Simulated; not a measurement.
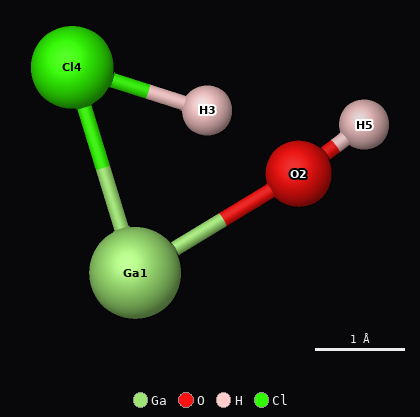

Figure 1. The starting structure (ball-and-stick view, seen at a tilt; atoms are numbered from 1 in the order of the input). Sticks mark near contacts. Bond lengths as drawn: Cl–Ga 2.44 Å, Cl–H 1.62 Å, Ga–O 2.20 Å and H–O 0.96 Å.

## Geometry relaxation of GaH2ClO

System: GaH2ClO.
Method: RKS PBE0-D4/def2-SVP.

The input holds or restrains some coordinates. Figures and captions count atoms from 1; the log counts them from 0 in places.

### Log
```
Functional definition: PBE0
  name "PBE0"
  cite "Adamo & Barone, J. Chem. Phys. 110, 6158 (1999) doi:10.1063/1.478522"
  cite "Perdew, Burke & Ernzerhof, Phys. Rev. Lett. 77, 3865 (1996) doi:10.1103/PhysRevLett.77.3865"
  parent pbe
  parameter a = 0.25
  parameter kappa = 0.804
  parameter beta = 0.06672455060314922
  exchange = (1 - a)*pbe_x(kappa = kappa, mu = beta*pi^2/3) + a*exact_x
  correlation = pbe_c(beta = beta)
758 factors; integrals over basis functions are off by at most 2.5e-4 eV
mean field evaluation 1: about -66951.6142 eV, gradient 4.8e1 eV
mean field evaluation 2: about -66925.7763 eV, gradient 1.2e2 eV
mean field evaluation 4: about -66955.6890 eV, gradient 6.0e0 eV
mean field evaluation 8: about -66955.7765 eV, gradient 6.3e-2 eV
mean field -66955.77655302 eV, -2460.5794040680 hartree, gradient 2.9e-5 eV, S^2 0.000000; 0 other end points of the search recorded, 0 dependent functions left out
the calculation of the forces begins
reference -66955.77657557 eV, -2460.5794048969 hartree; 29, 29 occupied and 45, 45 virtual orbitals, 758 factors
relax step   1: F+E_penalty+E_count = -66955.85376664 eV  Δ(F+E_penalty+E_count) = +0.000e0 eV  max|allowed force component| = 2.873e-1 eV/Å  Δτ_max = 0.0000 Å  (25 SCF iters, accepted)
  distance O 1 - H 2 held at 1.270746 Å   reaction = +2.7911e0 eV/Å
  distance Ga 0 - O 1 held at 2.196488 Å   reaction = +1.2681e0 eV/Å
  distance Ga 0 - H 2 held at 2.023408 Å   reaction = -1.4888e0 eV/Å
these checks for a lower state are left out or cut short: starts, cluster_reference, orbital_swaps, neighbouring_geometries, increment
758 factors; integrals over basis functions are off by at most 2.5e-4 eV
mean field evaluation 16: about -66955.7711 eV, gradient 1.2e0 eV
mean field -66955.78125695 eV, -2460.5795769342 hartree, gradient 1.1e-5 eV, S^2 0.000000; 0 other end points of the search recorded, 0 dependent functions left out
the calculation of the forces begins
reference -66955.78127953 eV, -2460.5795777642 hartree; 29, 29 occupied and 45, 45 virtual orbitals, 758 factors
relax step   2: F+E_penalty+E_count = -66955.85848199 eV  Δ(F+E_penalty+E_count) = -4.715e-3 eV  max|allowed force component| = 1.167e-1 eV/Å  Δτ_max = 0.0147 Å  (29 SCF iters, accepted)
  distance O 1 - H 2 held at 1.270746 Å   reaction = +2.7690e0 eV/Å
  distance Ga 0 - O 1 held at 2.196488 Å   reaction = +1.0577e0 eV/Å
  distance Ga 0 - H 2 held at 2.023408 Å   reaction = -1.3706e0 eV/Å
these checks for a lower state are left out or cut short: starts, cluster_reference, orbital_swaps, neighbouring_geometries, increment
758 factors; integrals over basis functions are off by at most 2.4e-4 eV
mean field -66955.78593323 eV, -2460.5797487845 hartree, gradient 1.3e-5 eV, S^2 0.000000; 0 other end points of the search recorded, 0 dependent functions left out
the calculation of the forces begins
reference -66955.78595592 eV, -2460.5797496182 hartree; 29, 29 occupied and 45, 45 virtual orbitals, 758 factors
relax step   3: F+E_penalty+E_count = -66955.86323524 eV  Δ(F+E_penalty+E_count) = -4.753e-3 eV  max|allowed force component| = 8.128e-1 eV/Å  Δτ_max = 0.0707 Å  (29 SCF iters, accepted)
  distance O 1 - H 2 held at 1.270746 Å   reaction = +2.7384e0 eV/Å
  distance Ga 0 - O 1 held at 2.196488 Å   reaction = +3.2672e-1 eV/Å
  distance Ga 0 - H 2 held at 2.023408 Å   reaction = -9.8193e-1 eV/Å
these checks for a lower state are left out or cut short: starts, cluster_reference, orbital_swaps, neighbouring_geometries, increment
758 factors; integrals over basis functions are off by at most 2.4e-4 eV
mean field evaluation 32: about -66955.8818 eV, gradient 7.4e-3 eV
mean field -66955.88692576 eV, -2460.5834601914 hartree, gradient 5.5e-6 eV, S^2 0.000000; 0 other end points of the search recorded, 0 dependent functions left out
the calculation of the forces begins
reference -66955.88694814 eV, -2460.5834610139 hartree; 29, 29 occupied and 45, 45 virtual orbitals, 758 factors
relax step   4: F+E_penalty+E_count = -66955.96444494 eV  Δ(F+E_penalty+E_count) = -1.012e-1 eV  max|allowed force component| = 4.228e-1 eV/Å  Δτ_max = 0.2000 Å  (32 SCF iters, accepted)
  distance O 1 - H 2 held at 1.270746 Å   reaction = +2.6921e0 eV/Å
  distance Ga 0 - O 1 held at 2.196488 Å   reaction = +5.2411e-1 eV/Å
  distance Ga 0 - H 2 held at 2.023408 Å   reaction = -1.1541e0 eV/Å
these checks for a lower state are left out or cut short: starts, cluster_reference, orbital_swaps, neighbouring_geometries, increment
758 factors; integrals over basis functions are off by at most 2.8e-4 eV
mean field -66955.92441466 eV, -2460.5848378830 hartree, gradient 1.2e-5 eV, S^2 0.000000; 0 other end points of the search recorded, 0 dependent functions left out
the calculation of the forces begins
reference -66955.92443685 eV, -2460.5848386985 hartree; 29, 29 occupied and 45, 45 virtual orbitals, 758 factors
relax step   5: F+E_penalty+E_count = -66956.00214560 eV  Δ(F+E_penalty+E_count) = -3.770e-2 eV  max|allowed force component| = 3.398e-1 eV/Å  Δτ_max = 0.0958 Å  (29 SCF iters, accepted)
  distance O 1 - H 2 held at 1.270746 Å   reaction = +2.6622e0 eV/Å
  distance Ga 0 - O 1 held at 2.196488 Å   reaction = +8.3217e-1 eV/Å
  distance Ga 0 - H 2 held at 2.023408 Å   reaction = -1.3037e0 eV/Å
these checks for a lower state are left out or cut short: starts, cluster_reference, orbital_swaps, neighbouring_geometries, increment
758 factors; integrals over basis functions are off by at most 3.2e-4 eV
mean field -66955.93746455 eV, -2460.5853174576 hartree, gradient 8.7e-6 eV, S^2 0.000000; 0 other end points of the search recorded, 0 dependent functions left out
the calculation of the forces begins
reference -66955.93748670 eV, -2460.5853182717 hartree; 29, 29 occupied and 45, 45 virtual orbitals, 758 factors
relax step   6: F+E_penalty+E_count = -66956.01525184 eV  Δ(F+E_penalty+E_count) = -1.311e-2 eV  max|allowed force component| = 1.994e-1 eV/Å  Δτ_max = 0.0542 Å  (28 SCF iters, accepted)
  distance O 1 - H 2 held at 1.270746 Å   reaction = +2.6159e0 eV/Å
  distance Ga 0 - O 1 held at 2.196488 Å   reaction = +8.0416e-1 eV/Å
  distance Ga 0 - H 2 held at 2.023408 Å   reaction = -1.2964e0 eV/Å
these checks for a lower state are left out or cut short: starts, cluster_reference, orbital_swaps, neighbouring_geometries, increment
758 factors; integrals over basis functions are off by at most 3.7e-4 eV
mean field -66955.94210545 eV, -2460.5854880076 hartree, gradient 8.3e-5 eV, S^2 0.000000; 0 other end points of the search recorded, 0 dependent functions left out
the calculation of the forces begins
reference -66955.94212754 eV, -2460.5854888196 hartree; 29, 29 occupied and 45, 45 virtual orbitals, 758 factors
relax step   7: F+E_penalty+E_count = -66956.02000221 eV  Δ(F+E_penalty+E_count) = -4.750e-3 eV  max|allowed force component| = 3.694e-2 eV/Å  Δτ_max = 0.0609 Å  (26 SCF iters, accepted)
  distance O 1 - H 2 held at 1.270746 Å   reaction = +2.5490e0 eV/Å
  distance Ga 0 - O 1 held at 2.196488 Å   reaction = +7.6701e-1 eV/Å
  distance Ga 0 - H 2 held at 2.023408 Å   reaction = -1.2922e0 eV/Å
758 factors; integrals over basis functions are off by at most 3.7e-4 eV
mean field evaluation 64: about -66955.9366 eV, gradient 2.6e-1 eV
```

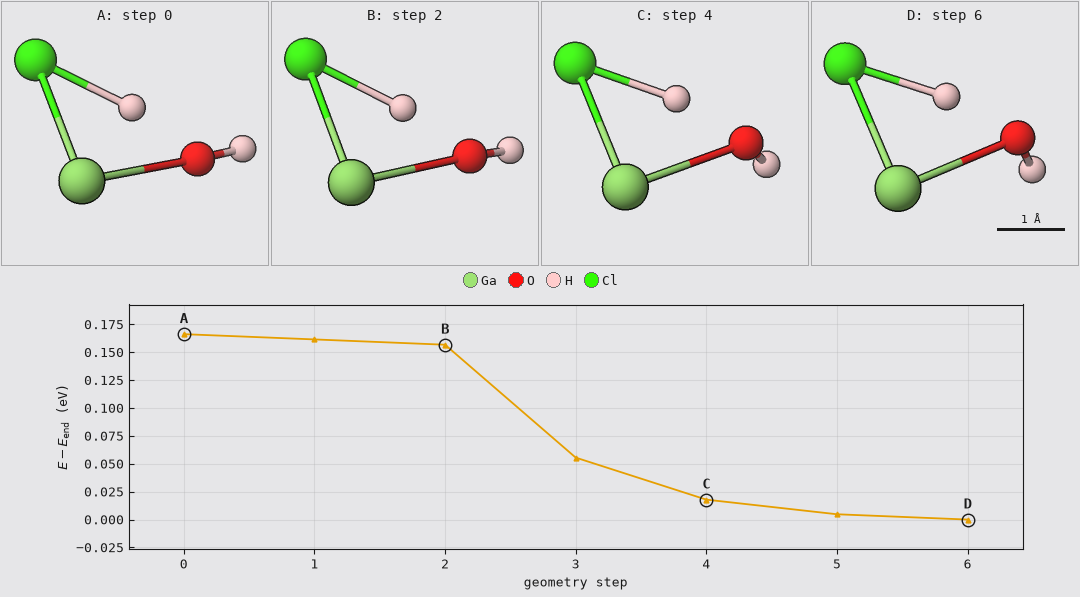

Figure 2. Frames of the restrained relaxation (ball-and-stick view, seen at a tilt) above the curves, on which the letters mark them (the first geometry is step 0 here and step 1 in the log).

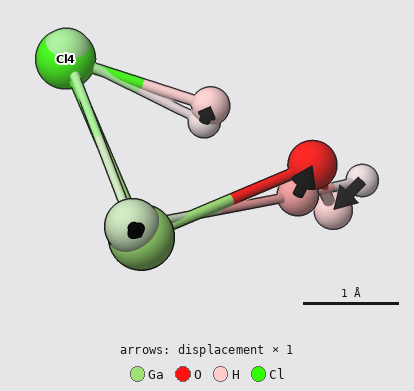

Figure 3. Start (faint) and end (solid) with the displacements as black arrows, at true length (ball-and-stick view, seen at a tilt). The two geometries are laid on each other by the best rigid fit. The atom that moves furthest after the best rigid fit is H5 (0.44 Å). By element the largest moves are H 0.44 Å, O 0.38 Å, Ga 0.21 Å, Cl 0.08 Å. Among the contacts that change: Ga1–Cl4 2.437 → 2.451 Å, H3–Cl4 1.620 → 1.607 Å, O2–H5 0.955 → 0.968 Å. Among the angles that change: Ga1–O2–H5 172.8° → 113.5°. After 6 geometry steps the energy has fallen by 0.166 eV. Largest force component: 0.29 eV/Å at the start, 0.037 eV/Å at the end. (Atoms are counted from 1 in the order of the input.)

```
mean field -66955.94210545 eV, -2460.5854880076 hartree, gradient 8.3e-5 eV, S^2 0.000000; 1 other end points of the search recorded, 0 dependent functions left out
the calculation of the forces begins
reference -66955.94212754 eV, -2460.5854888196 hartree; 29, 29 occupied and 45, 45 virtual orbitals, 758 factors
Total energy: -66956.02002431 eV, -2460.5883514730 hartree
Atom 0 at     0.733281    -1.285197    -0.555175 Å, force     0.221052    -0.281661    -0.709845 eV/Å
Atom 1 at     0.035697     0.792407    -0.701797 Å, force     0.188166    -1.706084     2.379046 eV/Å
Atom 2 at     0.001875     0.299274     0.468874 Å, force    -0.435009     2.003295    -1.718837 eV/Å
Atom 3 at     0.125178    -0.675776     1.740091 Å, force     0.014014    -0.014358     0.036936 eV/Å
Atom 4 at    -0.895930     0.869192    -0.951993 Å, force     0.011777    -0.001193     0.012700 eV/Å
Dipole moment:    -0.222224    -0.088934    -0.335911 e Å
```

### Trajectory as extended XYZ (Å, eV, eV/Å), 7 frames, from step=1 to step=7
```
5
Properties=species:S:1:pos:R:3:forces:R:3 step=1 energy=-66955.85377
Ga    0.9277   -1.3226   -0.4635    0.1813  -0.1662  -0.7848
O    -0.2036    0.5274   -0.8131    1.0147  -1.9371   2.7627
H    -0.1338    0.1661    0.4032   -0.9089   1.8192  -2.1323
Cl    0.1859   -0.6592    1.7605    0.0003  -0.0024   0.1091
H    -0.7761    1.2882   -0.8871   -0.2873   0.2864   0.0454
5
Properties=species:S:1:pos:R:3:forces:R:3 step=2 energy=-66955.85848
Ga    0.9257   -1.3262   -0.4659    0.1694  -0.1542  -0.7389
O    -0.1903    0.5330   -0.8157    0.7752  -1.6758   2.7567
H    -0.1347    0.1643    0.3991   -0.8392   1.8237  -2.1184
Cl    0.1848   -0.6561    1.7646   -0.0014  -0.0079   0.0466
H    -0.7853    1.2849   -0.8820   -0.1041   0.0142   0.0539
5
Properties=species:S:1:pos:R:3:forces:R:3 step=3 energy=-66955.86323
Ga    0.9084   -1.3395   -0.4746    0.1371  -0.1464  -0.6254
O    -0.1280    0.5663   -0.8187   -0.1951  -0.8622   2.7743
H    -0.1257    0.1703    0.3887   -0.5615   1.8415  -2.0690
Cl    0.1765   -0.6503    1.7734   -0.0165  -0.0200  -0.1080
H    -0.8311    1.2530   -0.8688    0.6360  -0.8128   0.0281
5
Properties=species:S:1:pos:R:3:forces:R:3 step=4 energy=-66955.96445
Ga    0.8188   -1.3299   -0.5048    0.1338  -0.2835  -0.7266
O    -0.0207    0.6823   -0.7710   -0.0391  -1.2496   2.6720
H    -0.0296    0.2542    0.4254   -0.5147   1.8935  -1.9486
Cl    0.1379   -0.6778    1.7549   -0.0028   0.0529  -0.0463
H    -0.9062    1.0711   -0.9046    0.4228  -0.4132   0.0495
5
Properties=species:S:1:pos:R:3:forces:R:3 step=5 energy=-66956.00215
Ga    0.7769   -1.3132   -0.5292    0.1574  -0.2898  -0.7309
O     0.0094    0.7336   -0.7436    0.5979  -1.6070   2.6514
H    -0.0063    0.2792    0.4430   -0.4802   1.9372  -1.8417
Cl    0.1251   -0.6756    1.7447    0.0100   0.0278  -0.0021
H    -0.9049    0.9759   -0.9150   -0.2851  -0.0682  -0.0767
5
Properties=species:S:1:pos:R:3:forces:R:3 step=6 energy=-66956.01525
Ga    0.7526   -1.3006   -0.5429    0.1945  -0.2785  -0.7059
O     0.0252    0.7644   -0.7195    0.3807  -1.6811   2.5491
H    -0.0161    0.2825    0.4556   -0.3840   1.9949  -1.7522
Cl    0.1359   -0.6755    1.7483   -0.0050   0.0118  -0.0297
H    -0.8975    0.9292   -0.9415   -0.1862  -0.0471  -0.0613
5
Properties=species:S:1:pos:R:3:forces:R:3 step=7 energy=-66956.02000
Ga    0.7333   -1.2852   -0.5552    0.2211  -0.2817  -0.7098
O     0.0357    0.7924   -0.7018    0.1882  -1.7061   2.3790
H     0.0019    0.2993    0.4689   -0.4350   2.0033  -1.7188
Cl    0.1252   -0.6758    1.7401    0.0140  -0.0144   0.0369
H    -0.8959    0.8692   -0.9520    0.0118  -0.0012   0.0127
```

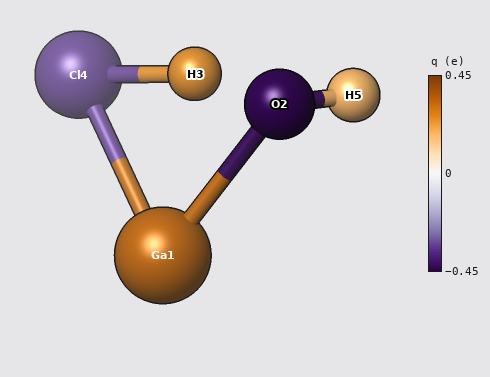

Figure 4. Mulliken charges, as the colour of each atom (ball-and-stick view, seen at a tilt; atoms are numbered from 1 in the order of the input). By element: Ga +0.33, O −0.43, H +0.18 to +0.26 and Cl −0.34 e.

The run was set up as follows.

### The input
```yaml
crystal:
  periodic: [false, false, false]
  atoms:
    - {symbol: Ga, position_ang: [0.927700, -1.322600, -0.463500]}
    - {symbol: O, position_ang: [-0.203600, 0.527400, -0.813100]}
    - {symbol: H, position_ang: [-0.133800, 0.166100, 0.403200]}
    - {symbol: Cl, position_ang: [0.185900, -0.659200, 1.760500]}
    - {symbol: H, position_ang: [-0.776100, 1.288200, -0.887100]}
basis:
  gaussian: {orbitals: def2-SVP}
hamiltonian: {xc: pbe0, dispersion: d4}
relax: {f_tol: 0.08, max_steps: 120, escape_saddle: false, constraints: [{distance: [1, 2]}, {distance: [0, 1]}, {distance: [0, 2]}]}
```

Command:
```bash
dft run in.yaml --threads 2 --pin off --events-out ev --progress --plain --max-ram 4352MiB
```

### Results in brief

```json
{"quantity": "outcome", "value": "converged under the restraints of the input"}
{"quantity": "total energy", "value": "−66956.0200 eV"}
{"quantity": "mean-field energy", "value": "−66955.9421 eV"}
{"quantity": "dispersion energy", "value": "−0.0779 eV"}
{"quantity": "SCF solution under orbital rotations", "value": "stable"}
{"quantity": "largest force (length of the vector) at the end, held atoms and coordinates included", "value": "2.934 eV/Å"}
{"quantity": "dipole moment", "value": "1.98 D"}
{"quantity": "hardware", "value": "2 threads of Arm Neoverse V2, 108 GiB of memory available, shared host"}
{"quantity": "wall time", "value": "13 s (CPU time 22 s)"}
{"quantity": "peak memory", "value": "0.16 GiB"}
```
